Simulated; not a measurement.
# Preparing SiO2 (P3_121) as a host crystal, part 2 of 2

Before any defect goes in: SiO2 (P3_121) at rest, and how it screens a charge.

Plane-wave PAW DFT, PBEsol; relaxation of the host's cell and atoms; PAW set soft_1 (the session's first sound run).

So far. Step 3 (Dielectric tensors of the host): The principal values of the electronic dielectric tensor are 2.49, 2.49 and 2.52. The principal values of the static dielectric tensor are 4.63, 4.63 and 4.85.

### 4. Defect free supercell relaxed in its symmetry

This step: plane-wave PAW DFT, PBEsol; relaxation of the defect-free supercell in its symmetry; PAW set soft_1.

System of this step: SiO2 (P3_121). The cell holds 72 atoms: 24 Si and 48 O. Cell: a = 9.897 Å, b = 9.897 Å, c = 10.883 Å, α = 90.0°, β = 90.0°, γ = 120.0°.

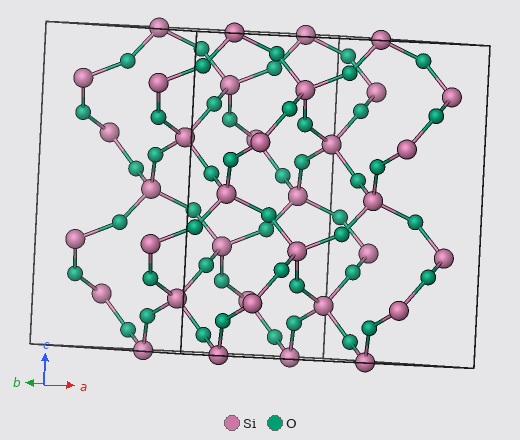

The cell of this step (silicon pink, oxygen teal). Some periodic images of atoms are drawn too.

Contents of pristine.symmetric/input.yaml:

```yaml
crystal:
  lattice:
    - [9.8968274618, 0.0, 0.0]
    - [-4.9484137309, 8.5709039988, 0.0]
    - [0.0, 0.0, 10.8826433342]
  atoms:
    - { symbol: Si, position: [0.264857442, 0.264857442, 0.0] }
    - { symbol: Si, position: [0.0, 0.235142558, 0.3333333334] }
    - { symbol: Si, position: [0.235142558, 0.0, 0.1666666666] }
    - { symbol: O, position: [0.1335409377, 0.2062433942, 0.3926943436] }
    - { symbol: O, position: [0.2937566058, 0.4272975434, 0.0593610103] }
    - { symbol: O, position: [0.0727024566, 0.3664590623, 0.226027677] }
    - { symbol: O, position: [0.2062433942, 0.1335409377, 0.1073056564] }
    - { symbol: O, position: [0.3664590623, 0.0727024566, 0.273972323] }
    - { symbol: O, position: [0.4272975434, 0.2937566058, 0.4406389897] }
    - { symbol: Si, position: [0.264857442, 0.264857442, 0.5] }
    - { symbol: Si, position: [0.0, 0.235142558, 0.8333333333] }
    - { symbol: Si, position: [0.235142558, 0.0, 0.6666666666] }
    - { symbol: O, position: [0.1335409377, 0.2062433942, 0.8926943436] }
    - { symbol: O, position: [0.2937566058, 0.4272975434, 0.5593610103] }
    - { symbol: O, position: [0.0727024566, 0.3664590623, 0.726027677] }
    - { symbol: O, position: [0.2062433942, 0.1335409377, 0.6073056564] }
    - { symbol: O, position: [0.3664590623, 0.0727024566, 0.773972323] }
    - { symbol: O, position: [0.4272975434, 0.2937566058, 0.9406389897] }
    - { symbol: Si, position: [0.264857442, 0.764857442, 0.0] }
    - { symbol: Si, position: [0.0, 0.735142558, 0.3333333334] }
    - { symbol: Si, position: [0.235142558, 0.5, 0.1666666666] }
    - { symbol: O, position: [0.1335409377, 0.7062433942, 0.3926943436] }
    - { symbol: O, position: [0.2937566058, 0.9272975434, 0.0593610103] }
    - { symbol: O, position: [0.0727024566, 0.8664590623, 0.226027677] }
    - { symbol: O, position: [0.2062433942, 0.6335409377, 0.1073056564] }
    - { symbol: O, position: [0.3664590623, 0.5727024566, 0.273972323] }
    - { symbol: O, position: [0.4272975434, 0.7937566058, 0.4406389897] }
    - { symbol: Si, position: [0.264857442, 0.764857442, 0.5] }
    - { symbol: Si, position: [0.0, 0.735142558, 0.8333333333] }
    - { symbol: Si, position: [0.235142558, 0.5, 0.6666666666] }
    - { symbol: O, position: [0.1335409377, 0.7062433942, 0.8926943436] }
    - { symbol: O, position: [0.2937566058, 0.9272975434, 0.5593610103] }
    - { symbol: O, position: [0.0727024566, 0.8664590623, 0.726027677] }
    - { symbol: O, position: [0.2062433942, 0.6335409377, 0.6073056564] }
    - { symbol: O, position: [0.3664590623, 0.5727024566, 0.773972323] }
    - { symbol: O, position: [0.4272975434, 0.7937566058, 0.9406389897] }
    - { symbol: Si, position: [0.764857442, 0.264857442, 0.0] }
    - { symbol: Si, position: [0.5, 0.235142558, 0.3333333334] }
    - { symbol: Si, position: [0.735142558, 0.0, 0.1666666666] }
    - { symbol: O, position: [0.6335409377, 0.2062433942, 0.3926943436] }
    - { symbol: O, position: [0.7937566058, 0.4272975434, 0.0593610103] }
    - { symbol: O, position: [0.5727024566, 0.3664590623, 0.226027677] }
    - { symbol: O, position: [0.7062433942, 0.1335409377, 0.1073056564] }
    - { symbol: O, position: [0.8664590623, 0.0727024566, 0.273972323] }
    - { symbol: O, position: [0.9272975434, 0.2937566058, 0.4406389897] }
    - { symbol: Si, position: [0.764857442, 0.264857442, 0.5] }
    - { symbol: Si, position: [0.5, 0.235142558, 0.8333333333] }
    - { symbol: Si, position: [0.735142558, 0.0, 0.6666666666] }
    - { symbol: O, position: [0.6335409377, 0.2062433942, 0.8926943436] }
    - { symbol: O, position: [0.7937566058, 0.4272975434, 0.5593610103] }
    - { symbol: O, position: [0.5727024566, 0.3664590623, 0.726027677] }
    - { symbol: O, position: [0.7062433942, 0.1335409377, 0.6073056564] }
    - { symbol: O, position: [0.8664590623, 0.0727024566, 0.773972323] }
    - { symbol: O, position: [0.9272975434, 0.2937566058, 0.9406389897] }
    - { symbol: Si, position: [0.764857442, 0.764857442, 0.0] }
    - { symbol: Si, position: [0.5, 0.735142558, 0.3333333334] }
    - { symbol: Si, position: [0.735142558, 0.5, 0.1666666666] }
    - { symbol: O, position: [0.6335409377, 0.7062433942, 0.3926943436] }
    - { symbol: O, position: [0.7937566058, 0.9272975434, 0.0593610103] }
    - { symbol: O, position: [0.5727024566, 0.8664590623, 0.226027677] }
    - { symbol: O, position: [0.7062433942, 0.6335409377, 0.1073056564] }
    - { symbol: O, position: [0.8664590623, 0.5727024566, 0.273972323] }
    - { symbol: O, position: [0.9272975434, 0.7937566058, 0.4406389897] }
    - { symbol: Si, position: [0.764857442, 0.764857442, 0.5] }
    - { symbol: Si, position: [0.5, 0.735142558, 0.8333333333] }
    - { symbol: Si, position: [0.735142558, 0.5, 0.6666666666] }
    - { symbol: O, position: [0.6335409377, 0.7062433942, 0.8926943436] }
    - { symbol: O, position: [0.7937566058, 0.9272975434, 0.5593610103] }
    - { symbol: O, position: [0.5727024566, 0.8664590623, 0.726027677] }
    - { symbol: O, position: [0.7062433942, 0.6335409377, 0.6073056564] }
    - { symbol: O, position: [0.8664590623, 0.5727024566, 0.773972323] }
    - { symbol: O, position: [0.9272975434, 0.7937566058, 0.9406389897] }
basis:
  ecutwfc: 420
  xc_grid: 2
hamiltonian:
  xc: pbesol
  pseudopotentials: { kind: paw, paw: { folder: soft_1 }, xc_functional: pbe }
kpoints:
  mp_grid: { grid: [1, 1, 1] }
scf:
  occupations: { method: fermi_dirac, width: 0.01 }
  max_iter: 100
  lower_state_search: "off"
output:
  forces: true
relax:
  f_tol: 0.015
  max_steps: 60
  escape_saddle: false
checkpoint:
  write: "../pristine.symmetric.run"
  compress: false
  write_wavefunctions: false
  write_every: 100000
```

Started as:

```console
$ dft run input.yaml --threads 32 --pin off --max-ram 84787MiB --backend cuda --events-out ev --progress --plain --runs-dir out --max-vram 78GiB
```

Numbers of over 12 decimals in the logs are rounded to 6 here.

The program printed:

```text
[...]
device memory: the entry about to start is reckoned to put 3.1 GiB on a device that reports 179.7 GiB free (of which the cap on the GPU budget leaves the run 78.0 GiB)
GPU FFT provider: cuFFT
GPU libraries: cuBLAS 13.8.1, cuFFT 12.4.0, cuSOLVER 12.3.2
GPU matrix products: emulated (plane waves: as basis.precision tells), large ones in fixed point in workspaces of 1.00 GiB
Crystal: 72 atoms, lattice volume = 923.118 Å³
Basis set: ecut = 420 eV, 18049 PW (Γ), exchange–correlation on 144×144×150 points (8 copies of the dense FFT grid, shifted against one another)
Bands: 264, of which v1, the nominal top of the filled ones, is band 192 counted from 1 (191 counted from 0)
Symmetry: 48 space group operations
[...]
k-points: 1
[...]
GPU buffer pool allocated for 388800 grid points (all kernels)
GPU transforms: local potential and band sums: pruned to the plane-wave sphere, on 72×72×75
[...]
SCF iter   1: F=—  HF=-41953.548389 eV  |Δ(HF+E_count)|=         —  Δρ=1.22e-1  dr2=1.24e2  Hψ=1180
[...]
SCF iter   8: F=-41918.967883 eV  HF=-41918.967883 eV  |Δ(HF+E_count)|=   3.50e-6  Δρ=2.86e-6  dr2=7.73e-8  Hψ=679
SCF 1 converged in 8 iterations: F = -41918.967883 eV  dr2 = 7.73e-8
[...]
relax step   1: F+E_penalty+E_count = -41918.96788342 eV  Δ(F+E_penalty+E_count) = +0.000e0 eV  max|allowed force component| = 6.643e-3 eV/Å  Δτ_max = 0.0000 Å  (8 SCF iters, dr2 threshold 5.63e-6 eV, accepted)
[...]
SCF iter   3: F=-41918.967884 eV  HF=-41918.967884 eV  |Δ(HF+E_count)|=   5.14e-8  Δρ=6.90e-7  dr2=4.49e-9  Hψ=652
SCF 2 converged in 3 iterations: F = -41918.967884 eV  dr2 = 4.49e-9
relax step   2: F+E_penalty+E_count = -41918.96788360 eV  Δ(F+E_penalty+E_count) = -1.802e-7 eV  max|allowed force component| = 6.625e-3 eV/Å  Δτ_max = 0.0000 Å  (3 SCF iters, accepted)
SCF converged after 3 iterations
Free energy (F): -41918.967884 eV
[...]
Internal energy: -41918.967884 eV  (E = F + TS)
E sigma→0 (E₀):  -41918.967884 eV
Fermi energy:    5.095706 eV
[...]
--- Forces (eV/Å), atoms counted from 1 ---
  atom   1  Si    -0.00067257    -0.00116492    -0.00000000
  atom   2  Si    -0.00067257     0.00116492    -0.00000000
  atom   3  Si     0.00134513     0.00000000     0.00000000
  atom   4  O     -0.00105718    -0.00662518     0.00604831
  atom   5  O      0.00626616     0.00239704     0.00604831
  atom   6  O     -0.00520898     0.00422813     0.00604831
  [... 66 more lines of this table ...]
  max |Σ_I F_I| component: 1.56e-17 eV/Å
--- Relaxed structure (2 steps of the walk, 2 accepted, 0 SCFs on fresh bases) ---
  F+E_penalty+E_count = -41918.96788360 eV   max|allowed force component| = 6.625e-3 eV/Å
  atoms:
    - { symbol: Si, position: [0.264857, 0.264857, 6.412051959303441e-17] }
    - { symbol: Si, position: [-1.3877787807814457e-17, 0.235142558, 0.333333] }
    - { symbol: Si, position: [0.235143, 0.0, 0.166667] }
    - { symbol: O, position: [0.133541, 0.206243, 0.392694] }
    - { symbol: O, position: [0.293757, 0.427298, 0.059361] }
    - { symbol: O, position: [0.072702, 0.366459, 0.226028] }
  [... 66 more lines of this table ...]
```

The job ended after 1.1 s (1 × NVIDIA GB200 with 32 threads of Arm Neoverse V2, shared host; peak memory 1.1 GiB; 4.1 s of CPU time).

Hardly anything moved in the relaxation; the energy changed by under 0.2 meV an atom.

### 5. Defect free supercell relaxed from displaced atoms

This step: plane-wave PAW DFT, PBEsol; relaxation of the defect-free supercell from random displacements, a test of the host's stability; PAW set soft_1.

pristine.rattled/input.yaml, as its differences from pristine.symmetric/input.yaml of step 4:

```diff
@@ -94,6 +94,6 @@
   f_tol: 0.015
-  max_steps: 60
-  escape_saddle: false
+  max_steps: 120
+  random_displacement: { amplitude: 0.06, seed: 3393 }
 checkpoint:
-  write: "../pristine.symmetric.run"
+  write: "../pristine.rattled.run"
   compress: false
```

The program printed:

```text
[...]
Crystal: 72 atoms, lattice volume = 923.118 Å³
Basis set: ecut = 420 eV, 18049 PW (Γ), exchange–correlation on 144×144×150 points (8 copies of the dense FFT grid, shifted against one another)
Bands: 264, of which v1, the nominal top of the filled ones, is band 192 counted from 1 (191 counted from 0)
Symmetry: 1 space group operations
k-points: 1
[...]
SCF iter   1: F=—  HF=-41950.787387 eV  |Δ(HF+E_count)|=         —  Δρ=1.23e-1  dr2=1.27e2  Hψ=1177
[...]
SCF iter   2: F=—  HF=-41916.044506 eV  |Δ(HF+E_count)|=    3.47e1  Δρ=4.29e-2  dr2=7.21e0  Hψ=642
[...]
SCF iter   9: F=-41915.141545 eV  HF=-41915.141546 eV  |Δ(HF+E_count)|=   2.95e-5  Δρ=1.84e-5  dr2=2.25e-6  Hψ=978
SCF 1 converged in 9 iterations: F = -41915.141545 eV  dr2 = 2.25e-6
[...]
relax step   1: F+E_penalty+E_count = -41915.14154537 eV  Δ(F+E_penalty+E_count) = +0.000e0 eV  max|allowed force component| = 4.310e0 eV/Å  Δτ_max = 0.0000 Å  (9 SCF iters, dr2 threshold 5.63e-6 eV, accepted)
[...]
relax step   2: F+E_penalty+E_count = -41917.36169916 eV  Δ(F+E_penalty+E_count) = -2.220e0 eV  max|allowed force component| = 2.721e0 eV/Å  Δτ_max = 0.0392 Å  (6 SCF iters, dr2 threshold 1.00e-4 eV, accepted)
relax step   3: F+E_penalty+E_count = -41918.96350653 eV  Δ(F+E_penalty+E_count) = -1.602e0 eV  max|allowed force component| = 8.188e-2 eV/Å  Δτ_max = 0.0652 Å  (6 SCF iters, dr2 threshold 1.00e-4 eV, accepted)
relax step   4: F+E_penalty+E_count = -41918.96826119 eV  Δ(F+E_penalty+E_count) = -4.755e-3 eV  max|allowed force component| = 2.303e-3 eV/Å  Δτ_max = 0.0288 Å  (7 SCF iters, dr2 threshold 4.19e-7 eV, accepted)
[...]
SCF iter   1: F=—  HF=-41918.968374 eV  |Δ(HF+E_count)|=         —  Δρ=3.26e-6  dr2=7.48e-8  Hψ=807
[...]
SCF iter   2: F=—  HF=-41918.968261 eV  |Δ(HF+E_count)|=   1.13e-4  Δρ=1.46e-6  dr2=2.09e-8  Hψ=839
SCF iter   3: F=-41918.968261 eV  HF=-41918.968261 eV  |Δ(HF+E_count)|=   1.98e-8  Δρ=8.11e-7  dr2=7.95e-9  Hψ=727
SCF 5 converged in 3 iterations: F = -41918.968261 eV  dr2 = 7.95e-9
relax step   5: F+E_penalty+E_count = -41918.96826119 eV  Δ(F+E_penalty+E_count) = -9.095e-10 eV  max|allowed force component| = 2.310e-3 eV/Å  Δτ_max = 0.0000 Å  (3 SCF iters, accepted)
SCF converged after 3 iterations
Free energy (F): -41918.968261 eV
[...]
Internal energy: -41918.968261 eV  (E = F + TS)
E sigma→0 (E₀):  -41918.968261 eV
Fermi energy:    5.096467 eV
[...]
--- Forces (eV/Å), atoms counted from 1 ---
  atom   1  Si    -0.00043568     0.00045256    -0.00025781
  atom   2  Si    -0.00007849     0.00061271    -0.00136919
  atom   3  Si     0.00159536    -0.00028029     0.00140226
  atom   4  O      0.00030267    -0.00057815    -0.00011874
  atom   5  O      0.00146623     0.00101611    -0.00010185
  atom   6  O      0.00111988     0.00023824    -0.00003526
  [... 66 more lines of this table ...]
  max |Σ_I F_I| component: 7.49e-6 eV/Å
--- Relaxed structure (5 steps of the walk, 5 accepted, 0 SCFs on fresh bases) ---
  F+E_penalty+E_count = -41918.96826119 eV   max|allowed force component| = 2.310e-3 eV/Å
  atoms:
    - { symbol: Si, position: [0.264430, 0.264290, -0.000253] }
    - { symbol: Si, position: [-0.000335, 0.234853, 0.333175] }
    - { symbol: Si, position: [0.235086, -0.000409, 0.166405] }
    - { symbol: O, position: [0.133108, 0.205867, 0.392571] }
    - { symbol: O, position: [0.293491, 0.426634, 0.059372] }
    - { symbol: O, position: [0.072236, 0.366146, 0.225869] }
  [... 66 more lines of this table ...]
```

The job ended after 2.3 s (1 × NVIDIA GB200 with 32 threads; peak memory 1.1 GiB; 10 s of CPU time).

The steps of the relaxation:

```tsv
step	energy less that of the first step (eV)	largest force component (eV/Å)
1	0.0000	4.3098
2	-2.2202	2.7210
3	-3.8220	0.0819
4	-3.8267	0.0023
5	-3.8267	0.0023
```

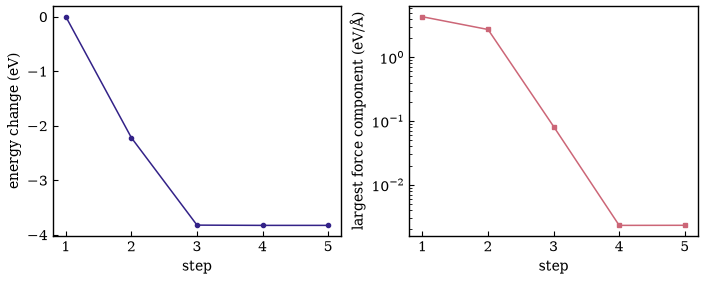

Energy and largest force along the relaxation.

The relaxation ends 53 meV an atom lower than the displaced start, with a largest force component of 0.0023 eV/Å.

### 6. Host on a dense mesh

This step: plane-wave PAW DFT, PBEsol; single point of the defect-free host, a test of the k-point sampling; PAW set soft_1.

System of this step: SiO2 (P3_121). The structure is trigonal, space group P3_121 (No. 152). The conventional cell has a = 4.948 Å, b = 4.948 Å, c = 5.441 Å, α = 90.00°, β = 90.00°, γ = 120.00°. Nearest to Si lie 4 O at 1.62 Å. Nearest to O lie 2 Si at 1.62 Å. Farther neighbours and most contacts between anions are not listed.

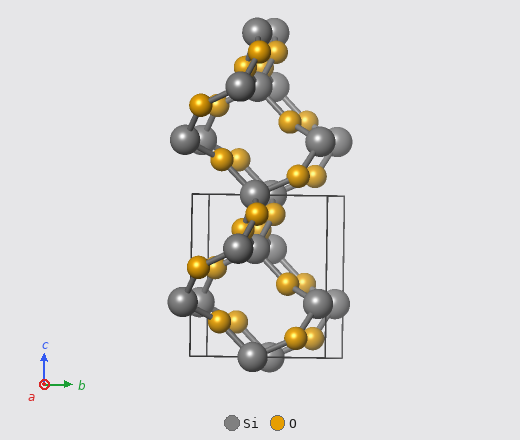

The cell of this step (silicon grey, oxygen orange). 2×1×2 cells are drawn. Some periodic images of atoms are drawn too.

Contents of dense/input.yaml:

```yaml
crystal:
  lattice:
    - [4.9484137309, 0.0, 0.0]
    - [-2.4742068654, 4.2854519994, 0.0]
    - [0.0, 0.0, 5.4413216671]
  atoms:
    - { symbol: Si, position: [0.5297148839, 0.5297148839, 0.0] }
    - { symbol: Si, position: [0.0, 0.4702851161, 0.6666666667] }
    - { symbol: Si, position: [0.4702851161, 0.0, 0.3333333333] }
    - { symbol: O, position: [0.2670818754, 0.4124867885, 0.7853886872] }
    - { symbol: O, position: [0.5875132115, 0.8545950869, 0.1187220206] }
    - { symbol: O, position: [0.1454049131, 0.7329181246, 0.4520553539] }
    - { symbol: O, position: [0.4124867885, 0.2670818754, 0.2146113128] }
    - { symbol: O, position: [0.7329181246, 0.1454049131, 0.5479446461] }
    - { symbol: O, position: [0.8545950869, 0.5875132115, 0.8812779794] }
basis:
  ecutwfc: 420
  xc_grid: 2
hamiltonian:
  xc: pbesol
  pseudopotentials: { kind: paw, paw: { folder: soft_1 }, xc_functional: pbe }
kpoints:
  mp_grid: { grid: [7, 7, 5] }
scf:
  occupations: { method: fermi_dirac, width: 0.01 }
  max_iter: 100
  lower_state_search: "off"
checkpoint:
  write: "../dense.run"
  compress: false
  write_wavefunctions: false
  write_every: 100000
```

The program printed:

```text
[...]
GPU FFT provider: cuFFT
GPU libraries: cuBLAS 13.8.1, cuFFT 12.4.0, cuSOLVER 12.3.2
[...]
Crystal: 9 atoms, lattice volume = 115.390 Å³
Basis set: ecut = 420 eV, 2221 PW (Γ), exchange–correlation on 72×72×80 points (8 copies of the dense FFT grid, shifted against one another)
Bands: 33, of which v1, the nominal top of the filled ones, is band 24 counted from 1 (23 counted from 0)
Symmetry: 6 space group operations
[...]
k-points: 32 of 245 (time reversal used)
[...]
GPU buffer pool allocated for 51840 grid points (all kernels)
[...]
SCF iter   1: F=—  HF=-5244.196894 eV  |Δ(HF+E_count)|=         —  Δρ=1.22e-1  dr2=1.55e1  Hψ=5546
[...]
SCF iter   8: F=-5239.876985 eV  HF=-5239.876985 eV  |Δ(HF+E_count)|=   4.43e-7  Δρ=3.65e-6  dr2=1.40e-8  Hψ=2713
SCF 1 converged in 8 iterations: F = -5239.876985 eV  dr2 = 1.40e-8
[...]
SCF converged after 8 iterations
Free energy (F): -5239.876985 eV
[...]
Internal energy: -5239.876985 eV  (E = F + TS)
E sigma→0 (E₀):  -5239.876985 eV
Fermi energy:    5.114796 eV
[...]
```

Elapsed: 1.2 s, on 1 × NVIDIA GB200 with 32 threads; peak memory 1.1 GiB.

### 7. Defect free supercell at the zone centre

System of this step: SiO2 (P3_121). The cell holds 72 atoms: 24 Si and 48 O. Cell: a = 9.897 Å, b = 9.897 Å, c = 10.883 Å, α = 90.0°, β = 90.0°, γ = 120.0°.

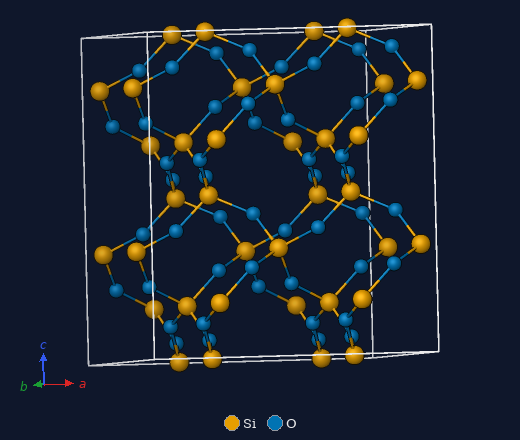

The cell of this step (silicon orange, oxygen blue). Some periodic images of atoms are drawn too.

pristine.sampling_gamma/input.yaml, as its differences from pristine.rattled/input.yaml of step 5:

```diff
@@ -90,10 +90,4 @@
   lower_state_search: "off"
-output:
-  forces: true
-relax:
-  f_tol: 0.015
-  max_steps: 120
-  random_displacement: { amplitude: 0.06, seed: 3393 }
 checkpoint:
-  write: "../pristine.rattled.run"
+  write: "../pristine.sampling_gamma.run"
   compress: false
```

The program printed:

```text
[...]
GPU FFT provider: cuFFT
GPU libraries: cuBLAS 13.8.1, cuFFT 12.4.0, cuSOLVER 12.3.2
[...]
Crystal: 72 atoms, lattice volume = 923.118 Å³
Basis set: ecut = 420 eV, 18049 PW (Γ), exchange–correlation on 144×144×150 points (8 copies of the dense FFT grid, shifted against one another)
Bands: 264, of which v1, the nominal top of the filled ones, is band 192 counted from 1 (191 counted from 0)
Symmetry: 48 space group operations
[...]
k-points: 1
[...]
GPU buffer pool allocated for 388800 grid points (all kernels)
[...]
SCF iter   1: F=—  HF=-41953.548377 eV  |Δ(HF+E_count)|=         —  Δρ=1.22e-1  dr2=1.24e2  Hψ=1180
[...]
SCF iter   8: F=-41918.967884 eV  HF=-41918.967883 eV  |Δ(HF+E_count)|=   3.42e-6  Δρ=3.08e-6  dr2=8.52e-8  Hψ=678
SCF 1 converged in 8 iterations: F = -41918.967884 eV  dr2 = 8.52e-8
[...]
SCF converged after 8 iterations
Free energy (F): -41918.967884 eV
[...]
Internal energy: -41918.967884 eV  (E = F + TS)
E sigma→0 (E₀):  -41918.967884 eV
Fermi energy:    5.095702 eV
[...]
```

It took 0.92 s on 1 × NVIDIA GB200 with 32 threads; peak memory 1.1 GiB; 2.5 s of CPU time.

### 8. Results

* primitive cell vectors, lengths: 4.948, 4.948, 5.441 Å
* electronic dielectric constant: principal values (2.49, 2.49, 2.52)
* static dielectric constant: principal values (4.63, 4.63, 4.85)
* gap on the k-mesh of the response run (PBEsol): 5.72 eV
* supercell relaxed in its symmetry less the displaced and relaxed one: 0.000 eV
* energy an atom at the zone centre alone less that on the dense mesh: 0.001 eV

What this shows: Step 5: The energy fell by 3.827 eV from the randomly displaced start; against the sites as typed, O58 ends farthest off, by 0.01 Å, once the mean shift is taken out. The displaced cell ends within 0.01 eV of the symmetric one relaxed in its symmetry, so no lower structure shows in this supercell. The k-mesh can miss the band edges, so this gap is an upper bound at this level. All at zero temperature.

[Logs are printed without paths, hosts, clocks, repeated set-up lines and the standing remarks that a program may print on its own settings, such as how far it seeks lower states.]

[Hosts, paths, dates, database ids (printed as entryN), source tags and the programs' standing remarks are cut or masked in the printed files.]

[Runs of the host that timed out are not shown.]

[For some hosts the program warned that the k-mesh of the response run may be too coarse for force constants and the static dielectric constant; such warnings are not always shown.]
